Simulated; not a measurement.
**Run report: C$_{3}$H$_{9}$O$_{3}$Pr (charge +1), single-point calculation**

- system: C$_{3}$H$_{9}$O$_{3}$Pr (Pr(OMe)3), charge +1, multiplicity 2
- method: UKS PBE0-D4/def2-TZVP

The geometry comes from this level: r2SCAN-D4/def2-SVP.

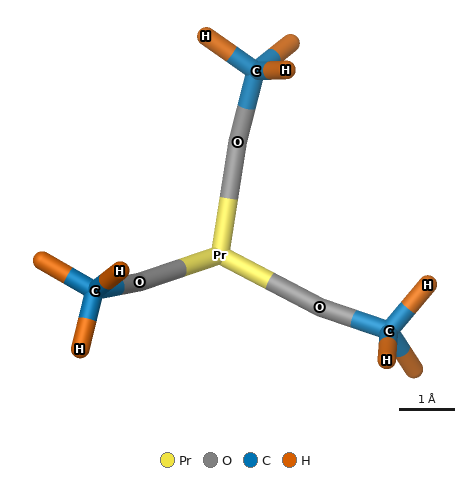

Figure 1. The structure as given in the input (stick view, seen at a tilt). Sticks mark near contacts. Bond lengths as drawn: C–H 1.11 Å, C–O 1.39 Å and O–Pr 2.09 to 2.10 Å.

### Input file
```yaml
crystal:
  periodic: [false, false, false]
  atoms:
    - {symbol: Pr, position_ang: [0.461836, -0.586072, -1.066034]}
    - {symbol: O, position_ang: [2.126086, -0.017102, 0.079626]}
    - {symbol: C, position_ang: [3.049152, 0.391873, 1.030058]}
    - {symbol: H, position_ang: [3.777414, 1.117111, 0.611946]}
    - {symbol: H, position_ang: [3.636668, -0.459357, 1.431859]}
    - {symbol: H, position_ang: [2.564289, 0.886391, 1.896132]}
    - {symbol: O, position_ang: [-0.697643, 1.045862, -1.694156]}
    - {symbol: C, position_ang: [-1.574971, 2.107963, -1.851223]}
    - {symbol: H, position_ang: [-1.737562, 2.351577, -2.921534]}
    - {symbol: H, position_ang: [-1.199979, 3.031805, -1.365022]}
    - {symbol: H, position_ang: [-2.572097, 1.892979, -1.415025]}
    - {symbol: O, position_ang: [-0.750047, -1.836990, 0.097456]}
    - {symbol: C, position_ang: [-1.583523, -2.362778, 1.073703]}
    - {symbol: H, position_ang: [-1.055159, -3.094158, 1.718903]}
    - {symbol: H, position_ang: [-2.452376, -2.891361, 0.630936]}
    - {symbol: H, position_ang: [-1.992070, -1.577754, 1.742386]}
basis:
  gaussian: {orbitals: def2-TZVP, initial_orbitals: start.molden}
total_charge: 1
magnetization: {spin_polarized: true, initial_magnetization: 1}
hamiltonian: {xc: pbe0, dispersion: d4}
scf: {omitted_lower_state_checks: [starts]}
output: {orbitals: {seedname: orbitals}}
```

Hardware: 4 threads of Intel Xeon @ 2.70GHz, 180 GiB of memory available, shared host.

Run as:
```bash
dft run in.yaml --threads 4 --pin off --events-out ev --progress --plain --max-ram 6963MiB
```

### The program's output
```
Functional definition: PBE0
  name "PBE0"
  cite "Adamo & Barone, J. Chem. Phys. 110, 6158 (1999) doi:10.1063/1.478522"
  cite "Perdew, Burke & Ernzerhof, Phys. Rev. Lett. 77, 3865 (1996) doi:10.1103/PhysRevLett.77.3865"
  parent pbe
  parameter a = 0.25
  parameter kappa = 0.804
  parameter beta = 0.06672455060314922
  exchange = (1 - a)*pbe_x(kappa = kappa, mu = beta*pi^2/3) + a*exact_x
  correlation = pbe_c(beta = beta)
these checks for a lower state are left out or cut short: starts
2318 factors; their error is unknown
mean field evaluation 1: about -23449.2898 eV, gradient 1.3e2 eV
mean field evaluation 2: about -23453.8112 eV, gradient 4.1e0 eV
mean field evaluation 4: about -23453.9266 eV, gradient 3.5e-1 eV
mean field evaluation 8: about -23453.9269 eV, gradient 1.2e-4 eV
mean field evaluation 16: about -23453.9269 eV, gradient 1.9e-5 eV
mean field -23453.92691740 eV, -861.9159165718 hartree, gradient 7.6e-6 eV, S^2 1.316455; 0 other end points of the search recorded, 0 dependent functions left out
reference -23453.92696834 eV, -861.9159184438 hartree; 41, 40 occupied and 292, 293 virtual orbitals, 2318 factors
Total energy: -23454.14264214 eV, -861.9238443096 hartree
Checks for a lower state left out: starts
```

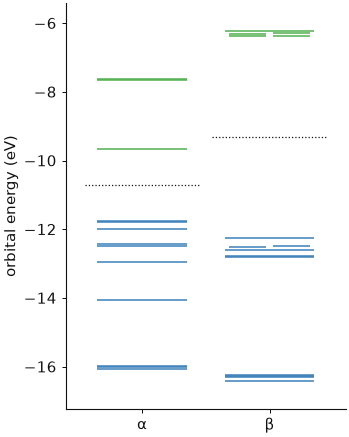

Figure 2. Orbital energies near the frontier for α and β spins; the dotted line parts filled from empty levels, and levels within 0.02 eV of each other stand side by side. α: highest filled −11.77 eV, lowest empty −9.65 eV, 2.12 eV apart; β: highest filled −12.26 eV, lowest empty −6.38 eV, 5.88 eV apart.

### Summary

- outcome: converged
- total energy: −23454.1426 eV
- mean-field energy: −23453.9270 eV
- dispersion energy: −0.2157 eV
- ⟨S²⟩: 1.316
- SCF solution under orbital rotations: stable
- HOMO (either spin): −11.77 eV
- LUMO (either spin): −9.65 eV
- wall time: 94 s (CPU time 6 min)
- peak memory: 2.6 GiB

⟨S²⟩ is 1.32 against 0.75 for a pure state: the solution is spin-contaminated.
